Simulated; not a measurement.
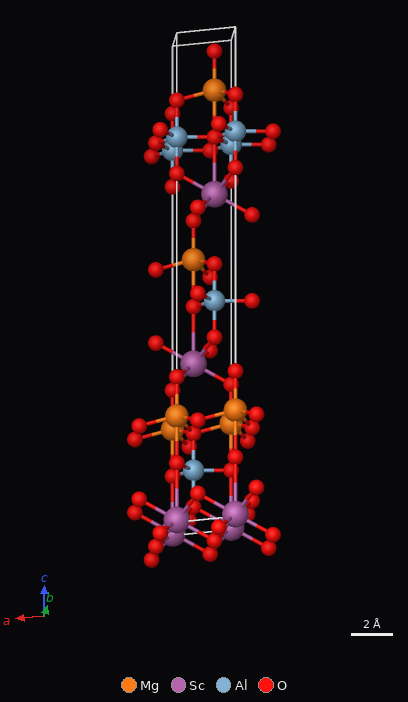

**Figure 1.** The input geometry (ball-and-stick view of the cell 3 times as large as that of the calculation, set on its symmetry axes, seen at an oblique angle; bonded neighbours outside the cell are drawn too).

**Dielectric-response calculation, with input and output: MgScAlO4**

MgScAlO4 (R3m, 7 atoms in the cell), computed with DFT, PBE, plane waves, PAW, no spin polarisation.

The structure derives from a Materials Project entry. The geometry comes from this level: r2SCAN.

The input:
```yaml
crystal:
  lattice:
    - [1.6201792134, 0.935410905, 8.2724737898]
    - [-1.6201792134, 0.935410905, 8.2724737898]
    - [0.0, -1.87082181, 8.2724737898]
  atoms:
    - { symbol: Mg, position: [0.7830265614, 0.7830265614, 0.7830265614] }
    - { symbol: Sc, position: [0.9955489422, 0.9955489422, 0.9955489422] }
    - { symbol: Al, position: [0.2131632769, 0.2131632769, 0.2131632769] }
    - { symbol: O, position: [0.8789868634, 0.8789868634, 0.8789868634] }
    - { symbol: O, position: [0.1380388341, 0.1380388341, 0.1380388341] }
    - { symbol: O, position: [0.7033314271, 0.7033314271, 0.7033314271] }
    - { symbol: O, position: [0.2876007548, 0.2876007548, 0.2876007548] }
kpoints:
  mp_grid: { grid: [8, 8, 8] }
hamiltonian:
  xc: pbe
scf:
  occupations: { method: fixed }
dielectric: {}
```

Launch command:
```bash
dft run input.yaml --threads 4 --pin off --max-ram 9216MiB --backend cpu --events-out ev --progress --plain --runs-dir out
```

Output:
```
Engine: dft, x86_64-unknown-linux-gnu
Pseudopotentials: kind: paw
Pseudopotential: Mg, paw, valence charge 10, recommended cutoff 420 eV (normal), Mg.paw
Pseudopotential: Sc, paw, valence charge 11, recommended cutoff 420 eV (normal), Sc.paw
Pseudopotential: Al, paw, valence charge 3, recommended cutoff 420 eV (normal), Al.paw
Pseudopotential: O, paw, valence charge 6, recommended cutoff 420 eV (normal), O.paw
Functional definition: PBE
  parameter kappa = 0.804
  parameter beta = 0.06672455060314922
  exchange = pbe_x(kappa = kappa, mu = beta*pi^2/3)
  correlation = pbe_c(beta = beta)
Crystal: 7 atoms, lattice volume = 75.223 Å³
Basis set: ecut = 420 eV, 1485 PW (Γ), exchange–correlation on 120×120×120 points (8 copies of the dense FFT grid, shifted against one another)
Bands: 31, of which v1, the nominal top of the filled ones, is band 24 counted from 1 (23 counted from 0)
Symmetry: 6 space group operations
k-points: 150 of 512 (irreducible under 2 space group operations, time reversal used)
Non-local potential: Mg, projectors of the file, l = 0: 3, l = 1: 2, l = 2: 1
Non-local potential: Sc, projectors of the file, l = 0: 3, l = 1: 2, l = 2: 3, l = 3: 1
Non-local potential: Al, projectors of the file, l = 0: 2, l = 1: 2, l = 2: 1
Non-local potential: O, projectors of the file, l = 0: 2, l = 1: 2, l = 2: 1
PAW form: soft (Blöchl's): semilocal exchange-correlation on the pseudo side does not see the compensation charge
PAW one-centre angular grid: Mg, 110 points (default); XC on 64 Gauss nodes
PAW one-centre angular grid: Sc, 590 points (default); XC on 64 Gauss nodes
PAW one-centre angular grid: Al, 110 points (default); XC on 64 Gauss nodes
PAW one-centre angular grid: O, 110 points (default); XC on 64 Gauss nodes
Initial density: superposition of atomic densities (neutral atoms: chi_scale 0, normalization atom), corrected by the library's trained network
Initial wavefunctions: pseudopotential atomic-orbital guess
Functional: x = pbe(κ = 0.804, μ = 0.2195149727645171), c = pbe(β = 0.06672455060314922)
SCF iter   1: F=—  HF=-6878.503810 eV  |F-HF|=—  |Δ(HF+E_count)|=         —  Δρ=2.20e-3  dr2=4.74e-3  ethr=1.77e-3  ⟨swp⟩=4.0  Hψ=17583  notcnv=0  defer=555
preconditioner: auto → Resta (q_TF=auto, 2.531 Å⁻¹)  ε∞=3.9  [insulator: Δε(μ)=4.435 eV  Ē_g=15.551 eV  n_scr=24 (ndim 8)  ℏωp=26.4 eV  f_vac=0.011  ε∞_Penn≈3.9]
SCF iter   2: F=—  HF=-6878.502912 eV  |F-HF|=—  |Δ(HF+E_count)|=   8.99e-4  Δρ=1.02e-3  dr2=7.56e-4  ethr=9.88e-6  ⟨swp⟩=2.5  Hψ=8846  notcnv=0  defer=746
SCF iter   3: F=—  HF=-6878.503017 eV  |F-HF|=—  |Δ(HF+E_count)|=   1.05e-4  Δρ=4.48e-4  dr2=2.04e-4  ethr=1.58e-6  ⟨swp⟩=2.0  Hψ=6128  notcnv=0  defer=684
SCF iter   4: F=—  HF=-6878.503069 eV  |F-HF|=—  |Δ(HF+E_count)|=   5.21e-5  Δρ=1.40e-4  dr2=1.34e-5  ethr=4.26e-7  ⟨swp⟩=2.0  Hψ=6371  notcnv=0  defer=629
SCF iter   5: F=—  HF=-6878.503074 eV  |F-HF|=—  |Δ(HF+E_count)|=   4.91e-6  Δρ=6.85e-5  dr2=3.17e-6  ethr=2.80e-8  ⟨swp⟩=2.0  Hψ=6567  notcnv=0  defer=294
SCF iter   6: F=—  HF=-6878.503005 eV  |F-HF|=—  |Δ(HF+E_count)|=   6.89e-5  Δρ=2.12e-5  dr2=3.07e-7  ethr=6.61e-9  ⟨swp⟩=2.0  Hψ=6742  notcnv=0  defer=285
SCF iter   7: F=—  HF=-6878.503005 eV  |F-HF|=—  |Δ(HF+E_count)|=   1.70e-7  Δρ=6.66e-6  dr2=2.72e-8  ethr=6.39e-10  ⟨swp⟩=2.0  Hψ=6803  notcnv=0  defer=285
SCF iter   8: F=—  HF=-6878.503005 eV  |F-HF|=—  |Δ(HF+E_count)|=   2.15e-8  Δρ=3.58e-6  dr2=8.41e-9  ethr=5.68e-11  ⟨swp⟩=2.0  Hψ=6772  notcnv=0  defer=285
SCF iter   9: F=—  HF=-6878.503005 eV  |F-HF|=—  |Δ(HF+E_count)|=  9.62e-10  Δρ=1.38e-6  dr2=1.13e-9  ethr=1.75e-11  ⟨swp⟩=2.0  Hψ=6629  notcnv=0  defer=285
SCF iter  10: F=-6878.503005 eV  HF=-6878.503005 eV  |F-HF|=6.64e-11  |Δ(HF+E_count)|=  3.80e-10  Δρ=3.81e-7  dr2=8.13e-11  ethr=1.00e-12  ⟨swp⟩=8.0  Hψ=18638  notcnv=0
SCF 1 converged in 10 iterations: F = -6878.503005 eV  dr2 = 8.13e-11
  greatest PAW one-centre occupation: 1.000 electrons in one spin orbital (limit 2), on the Mg atom at site 0 (counted from 0), in its partial waves of l = 0
NSCF: frozen V_eff on 5 k-points
DFPT response loops at Γ: preconditioner auto → Resta (q_TF=auto, 2.531 Å⁻¹)  ε∞=3.7 (no band partly filled); β = 1.00, the filter's whole step (`scf.mixing.beta` (0.50) is not read by the response loops at its default; to damp them type it under 1.00, their step now; it binds the ground state too); Broyden in place of MSR1
── the response to a field inside a basis, on 8×8×8 k-points: an SCF that follows is theirs, and a resumed run solves both again ──
Bands: 25, of which v1, the nominal top of the filled ones, is band 24 counted from 1 (23 counted from 0)
k-points: 60 of 512 (time reversal used)
Initial density: handed on by an earlier stage of this run
Initial wavefunctions: pseudopotential atomic-orbital guess (no wavefunctions were taken with the density)
Eigensolver: Dense (60 Hₖ)
SCF iter   1: F=—  HF=-6878.478729 eV  |F-HF|=—  |Δ(HF+E_count)|=         —  Δρ=4.21e-4  dr2=2.82e-5  ethr=1.00e-1
preconditioner: auto → Resta (q_TF=auto, 2.531 Å⁻¹)  ε∞=4.7  [insulator: Δε(μ)=4.447 eV  Ē_g=13.798 eV  n_scr=24 (ndim 8)  ℏωp=26.4 eV  f_vac=0.012  ε∞_Penn≈4.7]
SCF iter   2: F=—  HF=-6878.478732 eV  |F-HF|=—  |Δ(HF+E_count)|=   2.84e-6  Δρ=1.80e-4  dr2=8.04e-6  ethr=5.87e-8
SCF iter   3: F=—  HF=-6878.478734 eV  |F-HF|=—  |Δ(HF+E_count)|=   2.14e-6  Δρ=8.33e-5  dr2=1.31e-6  ethr=1.68e-8
SCF iter   4: F=—  HF=-6878.478734 eV  |F-HF|=—  |Δ(HF+E_count)|=   5.86e-7  Δρ=1.88e-5  dr2=1.96e-7  ethr=2.72e-9
SCF iter   5: F=-6878.478734 eV  HF=-6878.478734 eV  |F-HF|=2.39e-9  |Δ(HF+E_count)|=   4.01e-8  Δρ=3.83e-6  dr2=9.84e-9  ethr=4.07e-10
SCF 1 converged in 5 iterations: F = -6878.478734 eV  dr2 = 9.84e-9
DFPT response loops at Γ: mixed as the last ones told, above
SCF converged after 10 iterations
Free energy (F): -6878.503005 eV
Harris-Foulkes:  -6878.503005 eV  (|F-HF|=6.64e-11)
Internal energy: -6878.503005 eV  (E = F + TS)
E sigma→0 (E₀):  -6878.503005 eV
Fermi energy:    7.240120 eV
--- Per-component energies (eV) ---
  E_band       = -462.768458
  E_kinetic    = 1077.997715
  E_local      = -3788.736603  (includes V_loc(G=0)·N_el)
  E_nonlocal   = 374.345097
  E_hartree    = 1371.685710
  E_xc         = -475.722214
  E_vxc        = -582.161200  (∫ρ·V_xc dr)
  E_paw        = -2346.531178  (= ΣΔE_a)
  E_vpaw       = -287.594928  (= ΣTr[D̂ρ^β])
  E_aug_tail   = 0.010053  (compensation charges beyond the density's cutoff)
  E_ewald      = -3091.551586
  E_smearing   = -0.000000  (= −TS)
  E_closure    = -0.000000  (closes the sum)
  Σ components = -6878.503005   (vs F -6878.503005, Δ=0.00e0)
--- Band table (eV; the first three rows and the last of 150) ---
  k-point 0: bands = ["-64.6276", "-39.9625", "-31.3935", "-31.3780", "-31.3780", "-18.7503", "-18.3829", "-18.3829", "-10.9681", "-9.3631", "-9.0123", "-8.1726", "2.7869", "4.2206", "4.2821", "4.2821", "4.9531", "4.9531", "4.9749", "6.3122", "6.3122", "6.9707", "6.9707", "7.2072", "11.6678", "12.1897", "12.1897", "12.8165", "14.4267", "15.0772", "15.0772"]
  k-point 1: bands = ["-64.6273", "-39.9544", "-31.3931", "-31.3829", "-31.3791", "-18.7286", "-18.4702", "-18.3972", "-10.8550", "-9.2590", "-8.9604", "-8.2406", "2.9338", "3.4246", "4.1763", "4.2834", "4.7306", "5.0481", "5.6090", "6.1877", "6.2838", "6.4799", "6.8484", "7.1786", "12.1142", "12.3381", "12.3967", "12.8362", "14.0750", "15.0574", "15.3604"]
  k-point 2: bands = ["-64.6266", "-39.9348", "-31.3962", "-31.3905", "-31.3818", "-18.6967", "-18.6515", "-18.4317", "-10.5600", "-9.0528", "-8.8455", "-8.3660", "2.4030", "3.3438", "3.9409", "3.9899", "4.5456", "5.2660", "5.3767", "5.9285", "6.1791", "6.5131", "6.6347", "6.9314", "12.0062", "12.8318", "12.8526", "13.4275", "14.0629", "15.0543", "15.4862"]
  k-point 149: bands = ["-64.6276", "-39.9626", "-31.3935", "-31.3780", "-31.3780", "-18.7504", "-18.3829", "-18.3829", "-10.9512", "-9.5267", "-8.7767", "-8.2626", "3.0517", "3.5242", "4.2871", "4.2871", "4.9400", "4.9400", "5.8930", "6.3322", "6.3322", "6.6053", "6.9577", "6.9577", "12.1768", "12.1923", "12.1923", "12.8277", "13.5847", "15.0726", "15.0726"]
--- Dielectric response (ions clamped): 3 representative field directions + reference, inside a basis on a mesh of 512 k-points (Σ response iterations 21) ---
  ε∞ (high-frequency dielectric tensor):
        3.796611     0.000000     0.000000
        0.000000     3.796611    -0.000000
        0.000000    -0.000000     3.373756
  Born effective charges Z* (e; rows j = field, columns β = displacement):
    site 0:
         1.77583    0.00000    0.00000
         0.00000    1.77583   -0.00000
        -0.00000   -0.00000    2.39886
    site 1:
         4.24945    0.00000    0.00000
         0.00000    4.24945   -0.00000
         0.00000   -0.00000    2.62633
    site 2:
         2.69445    0.00000    0.00000
         0.00000    2.69445   -0.00000
         0.00000   -0.00000    3.13329
    site 3:
        -2.07812    0.00000    0.00000
         0.00000   -2.07812    0.00000
         0.00000    0.00000   -1.83515
    site 4:
        -1.71685    0.00000    0.00000
         0.00000   -1.71685    0.00000
         0.00000    0.00000   -2.26501
    site 5:
        -2.53121    0.00000    0.00000
         0.00000   -2.53121    0.00000
         0.00000    0.00000   -1.98619
    site 6:
        -2.39355    0.00000    0.00000
         0.00000   -2.39355    0.00000
         0.00000    0.00000   -2.07213
  Z* charge neutrality: 3.910e-3 e pre-enforcement
  solved inside a basis spanned on kpoints, on 8×8×8 k-points, its susceptibility summed on 12×12×12: ε∞ is read to err by 1.1e-2, Z* by 1.5e-2 e (field_mesh: kpoints solves on kpoints); Z* is corrected for what the basis lacks
```

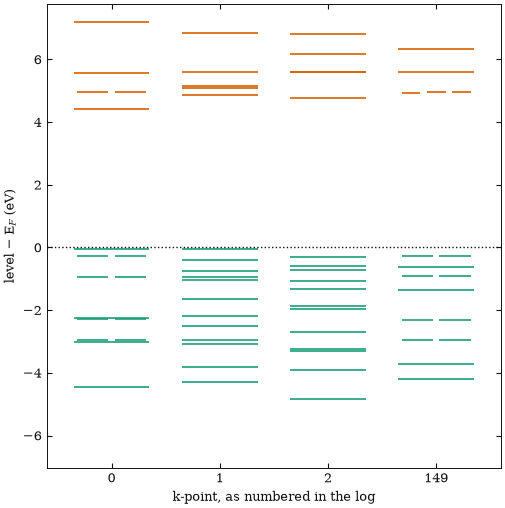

**Figure 2.** Kohn–Sham levels near the Fermi level (dotted) at the few k-points that the log prints; levels within 0.02 eV of each other stand side by side. Among these points the highest filled and lowest empty levels are 4.46 eV apart; the gap on the full mesh, 4.43 eV, has an edge at a point that isn't printed.

Summary:

- outcome: converged
- space group (tolerance 0.01 Å): R3m (160)
- electrons treated: 48
- free energy: −6878.5030 eV
- Fermi energy: 7.240 eV
- gap on the k-point mesh: 4.43 eV
- ε∞ (xx, yy, zz): 3.80, 3.80, 3.37
- Born charges (mean of the diagonal): Sc2 (3.71 e); Al3 (2.84 e); O6 (−2.35 e); O7 (−2.29 e); O4 (−2.00 e); Mg1 (1.98 e), among others
- hardware: 4 threads of Intel Xeon @ 2.70GHz, 189 GiB of memory available, shared host
- wall time: 2.8 min (CPU time 9.3 min)
- peak memory: 1.9 GiB
